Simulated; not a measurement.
**Run report: C20HSi21, geometry relaxation (part 1 of 6)**

The run: geometry relaxation of C20HSi21 (slab, 42 atoms in the cell). Method and program: DFT PBE, scalar-relativistic, plane waves, PAW, spin-polarised.

The structure derives from an entry of the Crystallography Open Database. The input holds or restrains some coordinates. Forces given for the steps count only the free coordinates. It belongs to a series of runs on one base structure; here: SiH put at a top C site. Figures and captions count atoms from 1; the log counts them from 0 in places.

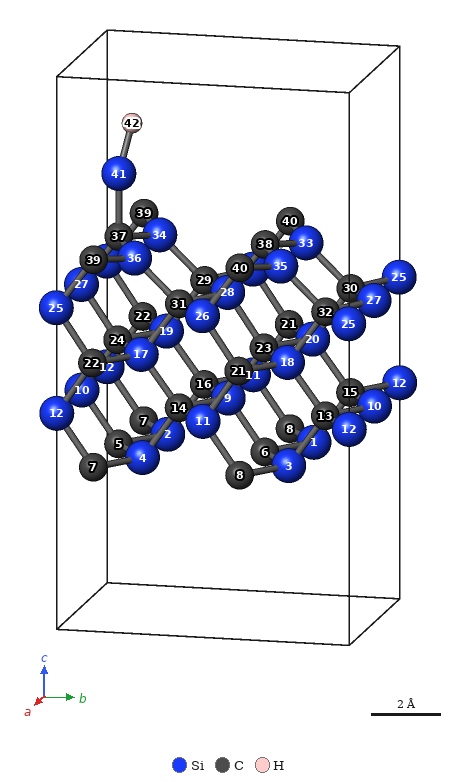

**Figure 1.** The structure as given in the input (ball-and-stick view of the cell of the calculation, with the vacuum cut short, seen slightly off an axis; atoms are numbered from 1 in the order of the input). An atom can appear more than once, as a periodic image.

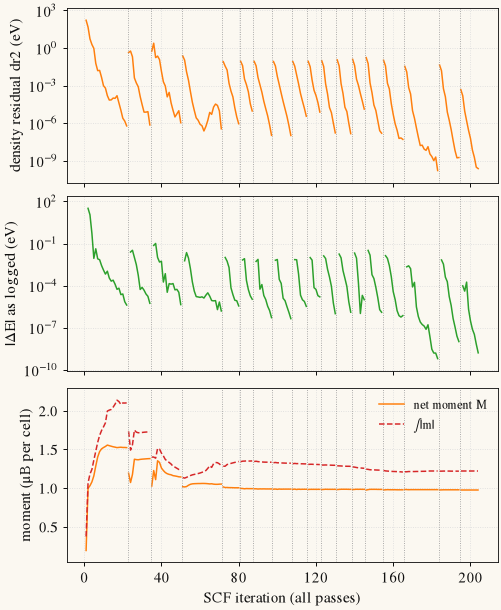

**Figure 2.** Convergence of the self-consistent field: density residual dr2, size of the energy change and magnetic moment against the SCF iteration. The dotted lines part the SCF passes of the relaxation: geometry steps, rejected trials and re-solves on a re-selected basis. The 18 passes take 7 to 22 iterations each, 204 in all. The net moment goes from 0.2 to 1.0 μB per cell, with excursions between 0.2 and 1.6 on the way.

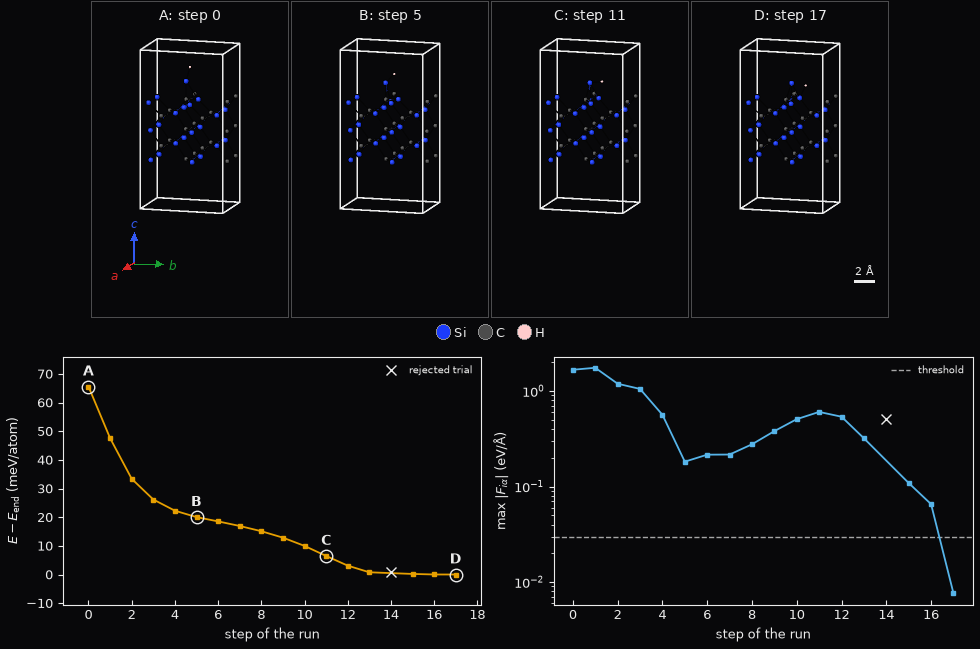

**Figure 3.** Frames of the restrained relaxation (ball-and-stick view of the cell of the calculation, with the vacuum cut short (origin shifted), seen slightly off an axis) above the curves, on which the letters mark them (the first geometry is step 0 here and step 1 in the log).

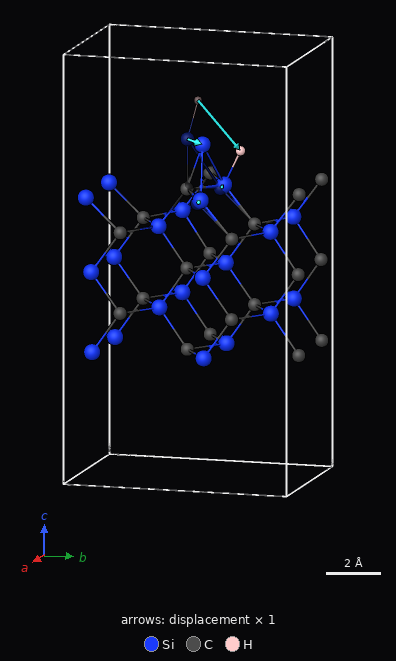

**Figure 4.** Start (faint) and end (solid) with the displacements as teal arrows, at true length (ball-and-stick view of the cell of the calculation, with the vacuum cut short (origin shifted), seen slightly off an axis). H42 moves most: 2.61 Å. Largest moves by element: H 2.61 Å, Si 0.66 Å, C 0.06 Å. The lattice vectors keep their values. Among the contacts that change: Si34–H42 3.784 → 1.628 Å, Si36–Si41 2.770 → 2.390 Å, Si41–H42 1.515 → 1.809 Å, Si34–Si41 2.770 → 2.554 Å. New bonds form: Si34–H42 (3.78 → 1.63 Å). Among the angles that change: Si36–C37–Si41 98.2° → 77.6°, Si27–C37–Si41 143.2° → 163.1°, C39–Si34–Si41 103.3° → 116.7°. The energy falls by 65.6 meV per atom in 17 geometry steps. The largest force component goes from 1.7 to 0.0076 eV/Å. The line search rejected the trial step at point 14 (counted from 0) and went back. (Atoms are counted from 1 in the order of the input.)

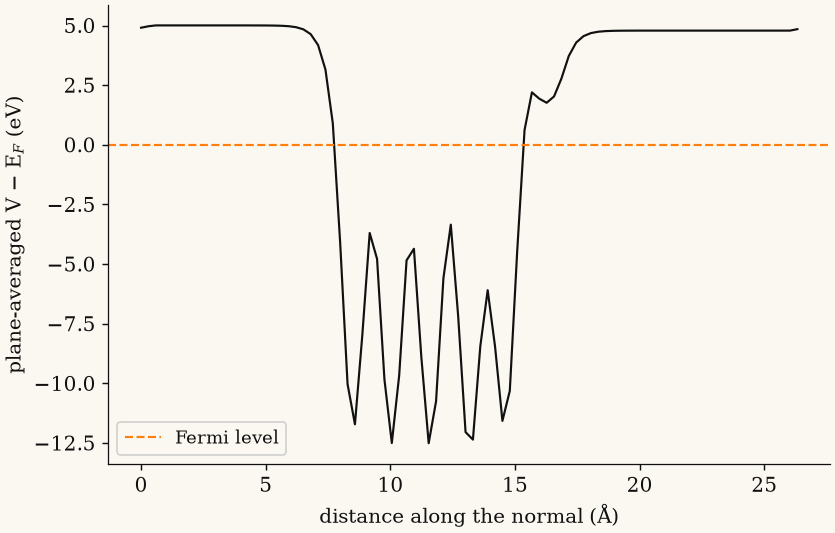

**Figure 5.** Plane average of the electrostatic potential energy of an electron across the cell, from the Fermi level. The vacuum level lies 4.79 eV above the Fermi level on the upper side and 5.00 eV on the lower.

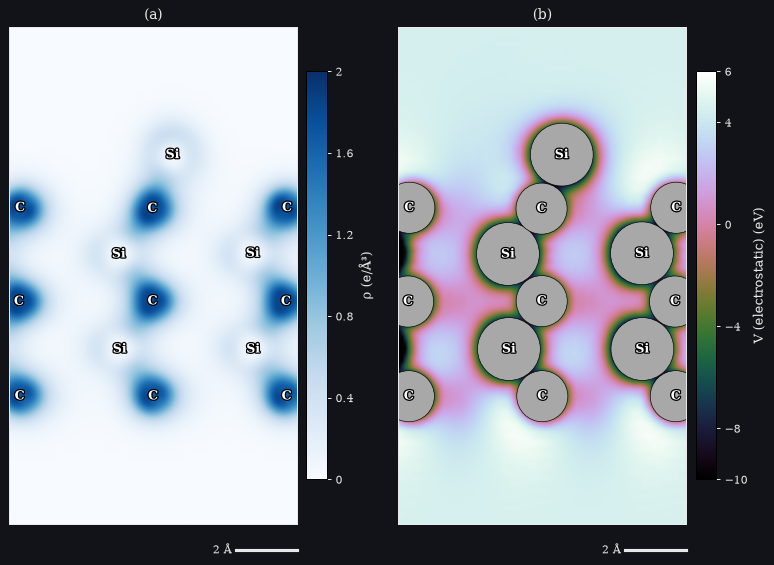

**Figure 6.** (a) valence charge density (pseudo); (b) electrostatic potential energy of an electron on the (100) plane of the calculation cell, a cut from vacuum to vacuum. Grey discs, where drawn, cover atomic cores. Si–C (1.85 Å): ρ at the midpoint is about 0.9 e/Å³. Si–C (1.90 Å): the density is about 0.81 e/Å³ at the midpoint. Si–C (1.92 Å): the density is about 0.84 e/Å³ at the midpoint. The density dies away to nearly zero in the vacuum. Core electrons are frozen (PAW), so the fields are smoothed inside the atomic spheres.

These pictures come from the run below.

### Input
```yaml
crystal:
  lattice:
    - [6.1938710141, 0.0, 0.0]
    - [0.0, 8.7594563917, 0.0]
    - [0.0, 0.0, 26.6238710141]
  atoms:
    - { symbol: Si, position: [0.25, 0.75, 0.3192623641] }
    - { symbol: Si, position: [0.25, 0.25, 0.3192623641] }
    - { symbol: Si, position: [0.75, 0.75, 0.3192623641] }
    - { symbol: Si, position: [0.75, 0.25, 0.3192623641] }
    - { symbol: C, position: [0.5, 0.125, 0.3192623641] }
    - { symbol: C, position: [0.5, 0.625, 0.3192623641] }
    - { symbol: C, position: [0.0, 0.125, 0.3192623641] }
    - { symbol: C, position: [0.0, 0.625, 0.3192623641] }
    - { symbol: Si, position: [0.5, 0.5, 0.3774232435] }
    - { symbol: Si, position: [0.5, 0.0, 0.3774232435] }
    - { symbol: Si, position: [0.0, 0.5, 0.3774232435] }
    - { symbol: Si, position: [0.0, 0.0, 0.3774232435] }
    - { symbol: C, position: [0.75, 0.875, 0.3774232435] }
    - { symbol: C, position: [0.75, 0.375, 0.3774232435] }
    - { symbol: C, position: [0.25, 0.875, 0.3774232435] }
    - { symbol: C, position: [0.25, 0.375, 0.3774232435] }
    - { symbol: Si, position: [0.75, 0.2457591171, 0.434906506] }
    - { symbol: Si, position: [0.75, 0.7457591171, 0.434906506] }
    - { symbol: Si, position: [0.25, 0.2457591171, 0.434906506] }
    - { symbol: Si, position: [0.25, 0.7457591171, 0.434906506] }
    - { symbol: C, position: [0.0, 0.6218819597, 0.4360630734] }
    - { symbol: C, position: [0.0, 0.1218819597, 0.4360630734] }
    - { symbol: C, position: [0.5, 0.6218819597, 0.4360630734] }
    - { symbol: C, position: [0.5, 0.1218819597, 0.4360630734] }
    - { symbol: Si, position: [0.0, -0.0017325953, 0.4958581614] }
    - { symbol: Si, position: [0.0, 0.4982674047, 0.4958581614] }
    - { symbol: Si, position: [0.5, -0.0017325953, 0.4958581614] }
    - { symbol: Si, position: [0.5, 0.4982674047, 0.4958581614] }
    - { symbol: C, position: [0.25, 0.3758570864, 0.4940995896] }
    - { symbol: C, position: [0.25, 0.8758570864, 0.4940995896] }
    - { symbol: C, position: [0.75, 0.3758570864, 0.4940995896] }
    - { symbol: C, position: [0.75, 0.8758570864, 0.4940995896] }
    - { symbol: Si, position: [0.25, 0.722829343, 0.5424310703] }
    - { symbol: Si, position: [0.25, 0.222829343, 0.5424310703] }
    - { symbol: Si, position: [0.75, 0.722829343, 0.5424310703] }
    - { symbol: Si, position: [0.75, 0.222829343, 0.5424310703] }
    - { symbol: C, position: [0.5, 0.125925738, 0.5519627604] }
    - { symbol: C, position: [0.5, 0.625925738, 0.5519627604] }
    - { symbol: C, position: [0.0, 0.125925738, 0.5519627604] }
    - { symbol: C, position: [0.0, 0.625925738, 0.5519627604] }
    - { symbol: Si, position: [0.5, 0.125925738, 0.6225760833], spin: 1.0 }
    - { symbol: H, position: [0.4349355504, 0.1597128423, 0.676287281] }
basis:
  ecutwfc: 420
kpoints:
  mp_grid: { grid: [5, 3, 1] }
hamiltonian:
  xc: pbe
scf:
  occupations: { method: gaussian, width: 0.05 }
output:
  forces: true
  eigenvalues: true
  populations: true
  write_density: true
  write_potential: true
  elf: true
  volumetric_format: npy
magnetization:
  spin_polarized: true
relax:
  adjacent_minimum: "off"
  f_tol: 0.03
  max_steps: 70
  constraints: [{ sites: [0, 1, 2, 3, 4, 5, 6, 7, 8, 9, 10, 11, 12, 13, 14, 15] }]
efield:
  axis: 3
  dipole_correction: true
  ramp_width: 0.04
```

Command:
```bash
dft run input.yaml --threads 4 --pin off --max-ram 12288MiB --backend cpu --events-out ev --progress --plain --runs-dir out
```

### What the program printed
```
Engine: dft, x86_64-unknown-linux-gnu
Pseudopotentials: kind: paw
Pseudopotential: Si, paw, valence charge 4, recommended cutoff 420 eV (normal), Si.paw
Pseudopotential: C, paw, valence charge 4, recommended cutoff 420 eV (normal), C.paw
Pseudopotential: H, paw, valence charge 1, recommended cutoff 420 eV (normal), H.paw
Functional definition: PBE
  parameter kappa = 0.804
  parameter beta = 0.06672455060314922
  exchange = pbe_x(kappa = kappa, mu = beta*pi^2/3)
  correlation = pbe_c(beta = beta)
Crystal: 42 atoms, lattice volume = 1444.477 Å³
Basis set: ecut = 420 eV, 28233 PW (Γ), exchange–correlation on 90×120×360 points (8 copies of the dense FFT grid, shifted against one another)
Bands: 125, of which v1, the nominal top of the filled ones, is band 83 counted from 1 (82 counted from 0)
Symmetry: 1 space group operations
k-points: 8 of 15 (time reversal used)
Non-local potential: Si, projectors of the file, l = 0: 2, l = 1: 2, l = 2: 2
Non-local potential: C, projectors of the file, l = 0: 2, l = 1: 2, l = 2: 1
Non-local potential: H, projectors of the file, l = 0: 2, l = 1: 1
PAW form: soft (Blöchl's): semilocal exchange-correlation on the pseudo side does not see the compensation charge
PAW one-centre angular grid: Si, 110 points (default); XC on 64 Gauss nodes
PAW one-centre angular grid: C, 110 points (default); XC on 64 Gauss nodes
PAW one-centre angular grid: H, 110 points (default); XC on 64 Gauss nodes
Initial density: superposition of atomic densities (neutral atoms: chi_scale 0, normalization atom)
Starting moments: Σ|m| = 1 μB on 1 of 42 sites
Initial wavefunctions: pseudopotential atomic-orbital guess
Functional: x = pbe(κ = 0.804, μ = 0.2195149727645171), c = pbe(β = 0.06672455060314922)
```

Timing: a run of the PBE relaxation behind this (42 atoms in its input) took 21 min of wall time on 4 threads of AMD EPYC 9R45 (Zen 5), with a peak memory of 5.2 GiB. The host was shared, and the program was a development build.
